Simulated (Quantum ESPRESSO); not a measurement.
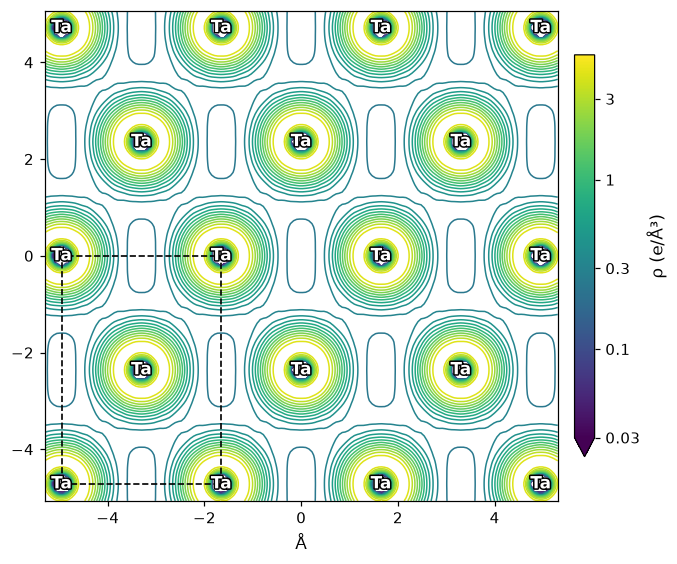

*Ta. Valence charge density (pseudo) on the (101̄) plane of the conventional cell.*

Space group I4/mmm.

All numbers below come from Quantum ESPRESSO, Kohn-Sham DFT of a periodic cell, PBE, SSSP 1.3 efficiency PBE.

The density is the valence pseudo-density of a pseudopotential calculation; it isn't the true density close to the nuclei.

Input file:

```
&CONTROL
  calculation = 'scf'
  prefix = 'pwscf'
  outdir = './tmp'
  pseudo_dir = './pseudo'
  tprnfor = .true.
  tstress = .true.
  disk_io = 'low'
/
&SYSTEM
  ibrav = 0
  A = 2.87929447
  nat = 1
  ntyp = 1
  ecutwfc = 55
  ecutrho = 440
  nbnd = 12
  occupations = 'smearing'
  smearing = 'fd'
  degauss = 0.00367493
/
&ELECTRONS
  conv_thr = 2d-10
  electron_maxstep = 120
  mixing_beta = 0.5
/
ATOMIC_SPECIES
Ta   180.9479 Ta_pbe_v1.uspp.F.UPF
CELL_PARAMETERS alat
  -0.5849716372    0.5735016051    0.5735016051
   0.5849716372   -0.5735016051    0.5735016051
   0.5849716372    0.5735016051   -0.5735016051
ATOMIC_POSITIONS alat
Ta     0.0000000000    0.0000000000    0.0000000000
K_POINTS automatic
11 11 11 0 0 0
```

Launched as:

```sh
OMP_NUM_THREADS=1 pw.x -in pw.in > pw.out
OMP_NUM_THREADS=1 pp.x -in pp_density.in > pp_density.out
OMP_NUM_THREADS=1 pp.x -in pp_potential.in > pp_potential.out
```

Below, planes, directions and counts refer to the conventional cell (a = 3.30 Å, b = 3.30 Å, c = 3.37 Å, α = 90.00°, β = 90.00°, γ = 90.00°).

**Interpret the plot.**

The plane passes through Ta nuclei. Ta–Ta (2.88 Å): the density is about 0.3 e/Å³ at the midpoint. Between the atoms the lowest density in this plane is 0.22 e/Å³.

Time and hardware: the PBE single point behind this took 20 s on one thread of Arm Neoverse V1. The host was shared with other jobs, which can slow a run. Quantum ESPRESSO was version 7.5.
